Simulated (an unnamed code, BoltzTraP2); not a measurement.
**How the level of theory moves the band edges of MgO (Periclase)**

Wanted: gap, extrema and masses of MgO (Periclase) under several levels of theory at one cell.

Main program and level: unnamed code; DFT PBEsol, scalar-relativistic, plane waves, PAW, in the first sound run; inputs show where later runs differ.

The experiments to compare with:

“Electronic structure of alkaline earth and post-transition metal oxides” (2009, arxiv:0908.1581) quotes from earlier work for MgO, rocksalt (bulk crystal): band gap (literature experimental gap) 7.83 eV [Literature value based on experiment; other listed experimental values range from 7.7 to …].

The database entry behind the starting cell differs from later determinations by our own check (about 0.1 % long), so it need not match the best structure at ambient conditions.

### Step 1. The starting structure

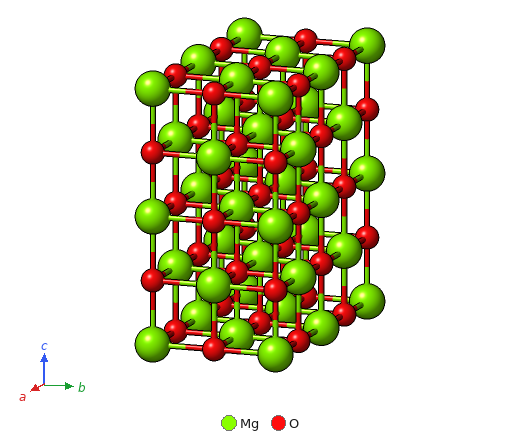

The starting structure, seen slightly off an axis (magnesium green, oxygen red). 2×1×2 cells are drawn. This picture shows the conventional cell, with its axes. Some periodic images of atoms are drawn too.

### Step 2. The cell as tabulated

The cell keeps its given size, so that the results do not carry the functional's error in volume. Symmetry or small forces leave the ions in place.

input.yaml reads:

```yaml
crystal:
  lattice:
    - [0.0, 2.1085, 2.1085]
    - [2.1085, 0.0, 2.1085]
    - [2.1085, 2.1085, 0.0]
  atoms:
    - { symbol: Mg, position: [0.0, 0.0, 0.0] }
    - { symbol: O, position: [0.5, 0.5, 0.5] }
kpoints:
  mp_grid: { grid: [10, 10, 10] }
hamiltonian:
  xc: pbesol
scf:
  occupations: { method: gaussian, width: 0.02 }
output:
  forces: true
  stress: true
  eigenvalues: true
  populations: true
  write_density: true
  write_potential: true
  elf: true
  volumetric_format: npy
```

Command:

```
dft run input.yaml --threads 4 --pin off --max-ram 9216MiB --backend cpu --events-out ev --progress --plain --runs-dir out
```

Numbers of over 12 decimals in the logs are rounded to 6 here.

The log of the run:

```text
Engine: dft, aarch64-unknown-linux-gnu
Pseudopotentials: kind: paw
Pseudopotential: Mg, paw, valence charge 10, recommended cutoff 420 eV (normal), Mg.paw
Pseudopotential: O, paw, valence charge 6, recommended cutoff 420 eV (normal), O.paw
Functional definition: PBEsol
  exchange = pbesol_x
  correlation = pbesol_c
Crystal: 2 atoms, lattice volume = 18.748 Å³
[...]
k-point 1: bands = [... 4 lower, -9.0960, 7.3079, 7.9021, 7.9021, 13.2047, 22.3480, 23.8624, 23.8624]
  k-point 2: bands = [... 4 lower, -8.7924, 5.9759, 7.7307, 7.7307, 14.3986, 20.8298, 24.3404, 24.3404]
  k-point 46: bands = [... 4 lower, -7.5847, 4.6154, 5.4262, 6.2255, 18.8116, 19.6784, 19.9935, 23.7337]
--- Löwdin populations: 2 sites ---
  site symbol       q [e]
     0     Mg      8.4738
     1      O      7.3745
  spilling = 0.009484 (of n_electrons = 16.000000)
[key lines of the parts left out:]
SCF converged after 6 iterations
Free energy (F): -2475.871378 eV
Fermi energy:    10.270186 eV
P = ⅓ Tr σ = -0.3211 GPa (-3.211 kbar)
```

It took 0.42 s on 4 threads of Arm Neoverse V2, shared host; peak memory 0.26 GiB.

This step gave:

```
free energy                         : -2475.8714 eV
pressure                            : -0.3211 GPa
energy per atom                     : -1237.9357 eV
volume per atom                     : 9.374 Å³
VBM k                               : 0, 0, 0
CBM k                               : 0, 0, 0
gap on the ground-state mesh        : 4.600 eV
direct gap on the ground-state mesh : 4.600 eV
```

At this level the gap is 4.60 eV on the k-mesh of the self-consistent run, which can miss the band edges.

### Step 3. Curvature at the band edges

The curvature is taken from levels at small steps around each extremum, in 13 directions and at two step lengths.

input.yaml, the sections that differ from step 2:

```yaml
scf:
  occupations: { method: gaussian, width: 0.01 }
  n_extra_bands: 8
output:
  eigenvalues: true
  eigenstates:
    kpoints:
      - [0.0, 0.0, 0.0]
      - [0.0, 0.002684626, 0.002684626]
      - [0.002684626, 0.0, 0.002684626]
      - [0.002684626, 0.002684626, 0.0]
      - [0.001898317, 0.001898317, 0.003796634]
      - [-0.001898317, 0.001898317, 0.0]
      - [0.001898317, 0.003796634, 0.001898317]
      - [-0.001898317, 0.0, 0.001898317]
      [... 98 more points cut here ...]
checkpoint:
  read: start.run
  write: ck
  compress: false
  write_wavefunctions: false
  write_every: 100000
# crystal, kpoints, hamiltonian: as in step 2
```

The log of the run:

```text
Warning: checkpoint.read: basis.xc_grid differs: saved 2, current 1 (points along each axis for each point of the dense box; where the key is left out runs that use forces, runs that use the stress, dielectric runs by a finite field, finite-displacement phonons, runs of phonons.displacement_patterns under a GGA or a meta-GGA, phonons by method: dfpt, dielectric runs by the response, runs on support functions, runs on [...]
[...]
--- Band table (eV; the first three rows and the last of 47) ---
  k-point 0: bands = [... 4 lower, -9.2065, 7.9701, 7.9701, 7.9701, 12.5703, 23.6252, 23.6252, 23.6252, ... 4 higher]
  k-point 1: bands = [... 4 lower, -9.0959, 7.3079, 7.9021, 7.9021, 13.2048, 22.3481, 23.8625, 23.8625, ... 4 higher]
  k-point 2: bands = [... 4 lower, -8.7923, 5.9759, 7.7307, 7.7307, 14.3987, 20.8299, 24.3405, 24.3405, ... 4 higher]
  k-point 46: bands = [... 4 lower, -7.5846, 4.6155, 5.4262, 6.2255, 18.8116, 19.6784, 19.9936, 23.7338, ... 4 higher]
[key lines of the parts left out:]
SCF converged after 6 iterations
Free energy (F): -2475.871403 eV
Fermi energy:    10.270201 eV
```

It took 0.66 s on 4 threads; peak memory 0.25 GiB; 2 s of CPU time.

Numbers from this step:

| Property | Result |
| --- | --- |
| gap | 4.600 eV |
| least direct gap at the extrema | 4.600 eV |

Principal masses from central differences at 0.008 and 0.03 1/Å; none where several bands meet, where no mass tensor could be fitted or where the gap at the point is too small for a parabola. Band extrema:

| band | point | k1 | k2 | k3 | valleys in the zone | degeneracy | E - E_VBM (eV) | direct gap there (eV) | m1 (m_e) | m2 (m_e) | m3 (m_e) | DOS mass of one valley (m_e) | conductivity mass (m_e) | non-parabolicity (1/eV) |
| --- | --- | --- | --- | --- | --- | --- | --- | --- | --- | --- | --- | --- | --- | --- |
| conduction | Γ | 0 | 0 | 0 | 1 | 1 | 4.6 | 4.6 | 0.34 | 0.34 | 0.34 | 0.34 | 0.34 | - |
| valence | Γ | 0 | 0 | 0 | 1 | 3 | 0 | 4.6 | - | - | - | - | - | - |

The refined gap is 4.600 eV, within a few meV of the value on the ground-state mesh. The valence top is threefold here, which spin–orbit coupling would split.

### Step 4. Self-consistent run, BLYP

This step: DFT BLYP, scalar-relativistic, plane waves, PAW (unnamed code).

input.yaml, the sections that differ from step 3:

```yaml
hamiltonian:
  xc: blyp
scf:
  occupations: { method: gaussian, width: 0.01 }
output:
  forces: true
  stress: true
  eigenvalues: true
  populations: true
  write_density: true
  write_potential: true
  elf: true
  volumetric_format: npy
# crystal, kpoints: as in step 3
# checkpoint: removed
```

The log of the run:

```text
[...]
Crystal: 2 atoms, lattice volume = 18.748 Å³
Basis set: ecut = 420 eV, 339 PW (Γ), exchange–correlation on 40×40×40 points (8 copies of the dense FFT grid, shifted against one another)
Bands: 12, of which v1, the nominal top of the filled ones, is band 8 counted from 1 (7 counted from 0)
Symmetry: 48 space group operations
[...]
k-points: 47 of 1000
[...]
k-point 1: bands = [... 4 lower, -8.6196, 7.7793, 8.3348, 8.3348, 13.9911, 23.2001, 24.5786, 24.5786]
  k-point 2: bands = [... 4 lower, -8.3253, 6.4976, 8.1674, 8.1674, 15.1724, 21.7294, 25.0460, 25.0460]
  k-point 46: bands = [... 4 lower, -7.1608, 5.1883, 5.9654, 6.7055, 19.7192, 20.2465, 20.8537, 24.3913]
--- Löwdin populations: 2 sites ---
  site symbol       q [e]
     0     Mg      8.4557
     1      O      7.4070
  spilling = 0.008584 (of n_electrons = 16.000000)
[key lines of the parts left out:]
SCF converged after 6 iterations
Free energy (F): -2499.401966 eV
Fermi energy:    10.894257 eV
P = ⅓ Tr σ = 6.2813 GPa (62.813 kbar)
```

Run time: 0.44 s. Hardware: 4 threads; peak memory 0.26 GiB; 1.2 s of CPU time.

This step gave:

- free energy: -2499.4020 eV
- pressure: 6.281 GPa
- energy per atom: -1249.7010 eV
- gap on the ground-state mesh: 4.986 eV
- direct gap on the ground-state mesh: 4.986 eV

Against step 2 (now BLYP and smearing width 0.01 eV), the gap on the ground-state mesh goes from 4.60 to 4.99 eV.

### Step 5. Curvature at the band edges, BLYP

Against step 3, at the same geometry, the functional changes.

input.yaml, the sections that differ from step 4:

```yaml
scf:
  occupations: { method: gaussian, width: 0.01 }
  n_extra_bands: 8
output:
  eigenvalues: true
  eigenstates:
    kpoints:
      - [0.0, 0.0, 0.0]
      - [0.0, 0.002684626, 0.002684626]
      - [0.002684626, 0.0, 0.002684626]
      - [0.002684626, 0.002684626, 0.0]
      - [0.001898317, 0.001898317, 0.003796634]
      - [-0.001898317, 0.001898317, 0.0]
      - [0.001898317, 0.003796634, 0.001898317]
      - [-0.001898317, 0.0, 0.001898317]
      [... 98 more points cut here ...]
checkpoint:
  read: start.run
  write: ck
  compress: false
  write_wavefunctions: false
  write_every: 100000
# crystal, kpoints, hamiltonian: as in step 4
```

Total energies of two functionals don't compare.

The log of the run:

```text
[...]
Crystal: 2 atoms, lattice volume = 18.748 Å³
Basis set: ecut = 420 eV, 339 PW (Γ), exchange–correlation on 40×40×40 points (8 copies of the dense FFT grid, shifted against one another)
Bands: 16, of which v1, the nominal top of the filled ones, is band 8 counted from 1 (7 counted from 0)
Symmetry: 48 space group operations
[...]
k-points: 47 of 1000
[...]
--- Band table (eV; the first three rows and the last of 47) ---
  k-point 0: bands = [... 4 lower, -8.7269, 8.4012, 8.4012, 8.4012, 13.3873, 24.3428, 24.3428, 24.3428, ... 4 higher]
  k-point 1: bands = [... 4 lower, -8.6196, 7.7793, 8.3348, 8.3348, 13.9911, 23.2001, 24.5786, 24.5786, ... 4 higher]
  k-point 2: bands = [... 4 lower, -8.3253, 6.4976, 8.1674, 8.1674, 15.1724, 21.7294, 25.0460, 25.0460, ... 4 higher]
  k-point 46: bands = [... 4 lower, -7.1608, 5.1883, 5.9654, 6.7055, 19.7192, 20.2465, 20.8537, 24.3913, ... 4 higher]
[key lines of the parts left out:]
SCF converged after 2 iterations
Free energy (F): -2499.401966 eV
Fermi energy:    10.894257 eV
```

It took 0.62 s on 4 threads; peak memory 0.25 GiB; 1.8 s of CPU time.

This step gave:

```yaml
gap: 4.986 eV
least_direct_gap_at_the_extrema: 4.986 eV
```

Principal masses from central differences at 0.008 and 0.03 1/Å; none where several bands meet, where no mass tensor could be fitted or where the gap at the point is too small for a parabola. Band extrema:

| band | point | k1 | k2 | k3 | valleys in the zone | degeneracy | E - E_VBM (eV) | direct gap there (eV) | m1 (m_e) | m2 (m_e) | m3 (m_e) | DOS mass of one valley (m_e) | conductivity mass (m_e) | non-parabolicity (1/eV) |
| --- | --- | --- | --- | --- | --- | --- | --- | --- | --- | --- | --- | --- | --- | --- |
| conduction | Γ | 0 | 0 | 0 | 1 | 1 | 4.986 | 4.986 | 0.364 | 0.364 | 0.364 | 0.364 | 0.364 | - |
| valence | Γ | 0 | 0 | 0 | 1 | 3 | 0 | 4.986 | - | - | - | - | - | - |

The gap goes from 4.60 eV at the first level to 4.99 eV.

### Step 6. Ground state, r2SCAN

The same cell under r2SCAN, with the cutoff that its files recommend.

This step: DFT r2SCAN, scalar-relativistic, plane waves, PAW (unnamed code).

input.yaml, the sections that differ from step 5:

```yaml
hamiltonian:
  xc: r2scan
scf:
  occupations: { method: gaussian, width: 0.01 }
output:
  forces: true
  stress: true
  eigenvalues: true
  populations: true
# crystal, kpoints: as in step 5
# checkpoint: removed
```

The log of the run:

```text
[...]
Crystal: 2 atoms, lattice volume = 18.748 Å³
Basis set: ecut = 500 eV, 531 PW (Γ), exchange–correlation on 96×96×96 points (64 copies of the dense FFT grid, shifted against one another)
Bands: 12, of which v1, the nominal top of the filled ones, is band 8 counted from 1 (7 counted from 0)
Symmetry: 48 space group operations
[...]
k-points: 47 of 1000
[...]
k-point 1: bands = [... 4 lower, -10.4028, 7.0501, 7.6063, 7.6063, 13.8818, 23.2449, 24.7309, 24.7309]
  k-point 2: bands = [... 4 lower, -10.1101, 5.7417, 7.4313, 7.4313, 15.0943, 21.7415, 25.2537, 25.2537]
  k-point 46: bands = [... 4 lower, -8.9665, 4.3609, 5.1614, 5.9480, 19.6674, 20.6896, 20.9377, 24.7603]
--- Löwdin populations: 2 sites ---
  site symbol       q [e]
     0     Mg      8.4395
     1      O      7.4192
  spilling = 0.008833 (of n_electrons = 16.000000)
[key lines of the parts left out:]
SCF converged after 6 iterations
Free energy (F): -2498.334227 eV
Fermi energy:    10.471801 eV
P = ⅓ Tr σ = -1.4636 GPa (-14.636 kbar)
```

Run time: 0.75 s. Hardware: 4 threads; peak memory 0.32 GiB.

This step gave:

- free energy: -2498.3342 eV
- pressure: -1.464 GPa
- energy per atom: -1249.1671 eV
- gap on the ground-state mesh: 5.593 eV
- direct gap on the ground-state mesh: 5.593 eV

Between step 4 and this run (r2SCAN and cutoff 500 eV) the value for the gap on the ground-state mesh moves from 4.99 eV to 5.59 eV.

### Step 7. Effective masses, r2SCAN

Against step 5, at the same geometry, the functional and the cutoff change.

input.yaml, the sections that differ from step 6:

```yaml
scf:
  occupations: { method: gaussian, width: 0.01 }
  n_extra_bands: 8
output:
  eigenvalues: true
  eigenstates:
    kpoints:
      - [0.0, 0.0, 0.0]
      - [0.0, 0.002684626, 0.002684626]
      - [0.002684626, 0.0, 0.002684626]
      - [0.002684626, 0.002684626, 0.0]
      - [0.001898317, 0.001898317, 0.003796634]
      - [-0.001898317, 0.001898317, 0.0]
      - [0.001898317, 0.003796634, 0.001898317]
      - [-0.001898317, 0.0, 0.001898317]
      [... 98 more points cut here ...]
checkpoint:
  read: start.run
  write: ck
  compress: false
  write_wavefunctions: false
  write_every: 100000
# crystal, kpoints, hamiltonian: as in step 6
```

The cutoff isn't typed and follows the default for these files.

The log of the run:

```text
[...]
Crystal: 2 atoms, lattice volume = 18.748 Å³
Basis set: ecut = 500 eV, 531 PW (Γ), exchange–correlation on 96×96×96 points (64 copies of the dense FFT grid, shifted against one another)
Bands: 16, of which v1, the nominal top of the filled ones, is band 8 counted from 1 (7 counted from 0)
Symmetry: 48 space group operations
[...]
k-points: 47 of 1000
[...]
--- Band table (eV; the first three rows and the last of 47) ---
  k-point 0: bands = [... 4 lower, -10.5097, 7.6753, 7.6753, 7.6753, 13.2684, 24.4788, 24.4788, 24.4788, ... 4 higher]
  k-point 1: bands = [... 4 lower, -10.4028, 7.0502, 7.6064, 7.6064, 13.8819, 23.2449, 24.7309, 24.7309, ... 4 higher]
  k-point 2: bands = [... 4 lower, -10.1101, 5.7417, 7.4314, 7.4314, 15.0943, 21.7415, 25.2537, 25.2537, ... 4 higher]
  k-point 46: bands = [... 4 lower, -8.9664, 4.3609, 5.1614, 5.9481, 19.6674, 20.6896, 20.9377, 24.7604, ... 4 higher]
[key lines of the parts left out:]
SCF converged after 2 iterations
Free energy (F): -2498.334227 eV
Fermi energy:    10.471839 eV
```

Run time: 1.1 s. Hardware: 4 threads; peak memory 0.29 GiB.

This step gave:

```
gap                             : 5.593 eV
least direct gap at the extrema : 5.593 eV
```

Principal masses from central differences at 0.008 and 0.03 1/Å; none where several bands meet, where no mass tensor could be fitted or where the gap at the point is too small for a parabola. Band extrema:

| band | point | k1 | k2 | k3 | valleys in the zone | degeneracy | E - E_VBM (eV) | direct gap there (eV) | m1 (m_e) | m2 (m_e) | m3 (m_e) | DOS mass of one valley (m_e) | conductivity mass (m_e) | non-parabolicity (1/eV) |
| --- | --- | --- | --- | --- | --- | --- | --- | --- | --- | --- | --- | --- | --- | --- |
| conduction | Γ | 0 | 0 | 0 | 1 | 1 | 5.593 | 5.593 | 0.362 | 0.362 | 0.362 | 0.362 | 0.362 | - |
| valence | Γ | 0 | 0 | 0 | 1 | 3 | 0 | 5.593 | - | - | - | - | - | - |

The gap goes from 4.60 eV at the first level to 5.59 eV.

### Step 8. Self-consistent run, PBE

This step: DFT PBE, scalar-relativistic, plane waves, PAW (unnamed code).

input.yaml, the sections that differ from step 7:

```yaml
hamiltonian:
  xc: pbe
scf:
  occupations: { method: gaussian, width: 0.01 }
output:
  forces: true
  stress: true
  eigenvalues: true
  populations: true
# crystal, kpoints: as in step 7
# checkpoint: removed
```

The log of the run:

```text
[...]
Crystal: 2 atoms, lattice volume = 18.748 Å³
Basis set: ecut = 420 eV, 339 PW (Γ), exchange–correlation on 40×40×40 points (8 copies of the dense FFT grid, shifted against one another)
Bands: 12, of which v1, the nominal top of the filled ones, is band 8 counted from 1 (7 counted from 0)
Symmetry: 48 space group operations
[...]
k-points: 47 of 1000
[...]
k-point 1: bands = [... 4 lower, -9.0346, 7.4422, 8.0244, 8.0244, 13.4281, 22.6384, 24.1301, 24.1301]
  k-point 2: bands = [... 4 lower, -8.7371, 6.1283, 7.8551, 7.8551, 14.6245, 21.1232, 24.6095, 24.6095]
  k-point 46: bands = [... 4 lower, -7.5584, 4.7915, 5.5907, 6.3718, 19.0942, 19.9089, 20.2627, 23.9922]
--- Löwdin populations: 2 sites ---
  site symbol       q [e]
     0     Mg      8.4652
     1      O      7.3898
  spilling = 0.009066 (of n_electrons = 16.000000)
[key lines of the parts left out:]
SCF converged after 6 iterations
Free energy (F): -2494.132766 eV
Fermi energy:    10.445901 eV
P = ⅓ Tr σ = 4.0958 GPa (40.958 kbar)
```

The job ended after 0.37 s (4 threads; peak memory 0.26 GiB).

Numbers from this step:

* free energy: -2494.1328 eV
* pressure: 4.096 GPa
* energy per atom: -1247.0664 eV
* gap on the ground-state mesh: 4.709 eV
* direct gap on the ground-state mesh: 4.709 eV

Against step 6 (now PBE and cutoff 420 eV), the gap on the ground-state mesh goes from 5.59 to 4.71 eV.

### Step 9. Effective masses, PBE

The geometry of step 7 again, with the functional and the cutoff changed.

input.yaml, the sections that differ from step 8:

```yaml
scf:
  occupations: { method: gaussian, width: 0.01 }
  n_extra_bands: 8
output:
  eigenvalues: true
  eigenstates:
    kpoints:
      - [0.0, 0.0, 0.0]
      - [0.0, 0.002684626, 0.002684626]
      - [0.002684626, 0.0, 0.002684626]
      - [0.002684626, 0.002684626, 0.0]
      - [0.001898317, 0.001898317, 0.003796634]
      - [-0.001898317, 0.001898317, 0.0]
      - [0.001898317, 0.003796634, 0.001898317]
      - [-0.001898317, 0.0, 0.001898317]
      [... 98 more points cut here ...]
checkpoint:
  read: start.run
  write: ck
  compress: false
  write_wavefunctions: false
  write_every: 100000
# crystal, kpoints, hamiltonian: as in step 8
```

The log of the run:

```text
[...]
Crystal: 2 atoms, lattice volume = 18.748 Å³
Basis set: ecut = 420 eV, 339 PW (Γ)
Bands: 16, of which v1, the nominal top of the filled ones, is band 8 counted from 1 (7 counted from 0)
Symmetry: 48 space group operations
[...]
k-points: 47 of 1000
[...]
--- Band table (eV; the first three rows and the last of 47) ---
  k-point 0: bands = [... 4 lower, -9.1430, 8.0914, 8.0914, 8.0914, 12.8005, 23.8928, 23.8928, 23.8928, ... 4 higher]
  k-point 1: bands = [... 4 lower, -9.0346, 7.4422, 8.0243, 8.0243, 13.4282, 22.6385, 24.1302, 24.1302, ... 4 higher]
  k-point 2: bands = [... 4 lower, -8.7371, 6.1283, 7.8551, 7.8551, 14.6247, 21.1233, 24.6096, 24.6096, ... 4 higher]
  k-point 46: bands = [... 4 lower, -7.5584, 4.7915, 5.5907, 6.3718, 19.0942, 19.9089, 20.2628, 23.9923, ... 4 higher]
[key lines of the parts left out:]
SCF converged after 6 iterations
Free energy (F): -2494.132804 eV
Fermi energy:    10.445960 eV
```

It took 0.63 s on 4 threads; peak memory 0.24 GiB.

This step gave:

* gap: 4.709 eV
* least direct gap at the extrema: 4.709 eV

Principal masses from central differences at 0.008 and 0.03 1/Å; none where several bands meet, where no mass tensor could be fitted or where the gap at the point is too small for a parabola. Band extrema:

| band | point | k1 | k2 | k3 | valleys in the zone | degeneracy | E - E_VBM (eV) | direct gap there (eV) | m1 (m_e) | m2 (m_e) | m3 (m_e) | DOS mass of one valley (m_e) | conductivity mass (m_e) | non-parabolicity (1/eV) |
| --- | --- | --- | --- | --- | --- | --- | --- | --- | --- | --- | --- | --- | --- | --- |
| conduction | Γ | 0 | 0 | 0 | 1 | 1 | 4.709 | 4.709 | 0.345 | 0.345 | 0.345 | 0.345 | 0.345 | - |
| valence | Γ | 0 | 0 | 0 | 1 | 3 | 0 | 4.709 | - | - | - | - | - | - |

The gap goes from 4.60 eV at the first level to 4.71 eV.

[end of part 1 of 2]

[Launcher and loader lines and one remark on files are left out of these logs.]

[Logs are printed without paths, hosts, clocks, repeated set-up lines and the standing remarks that a program may print on its own settings, such as how far it seeks lower states.]

[Hosts, paths, dates, database ids (printed as entryN), source tags and the programs' standing remarks are cut or masked in the printed files.]
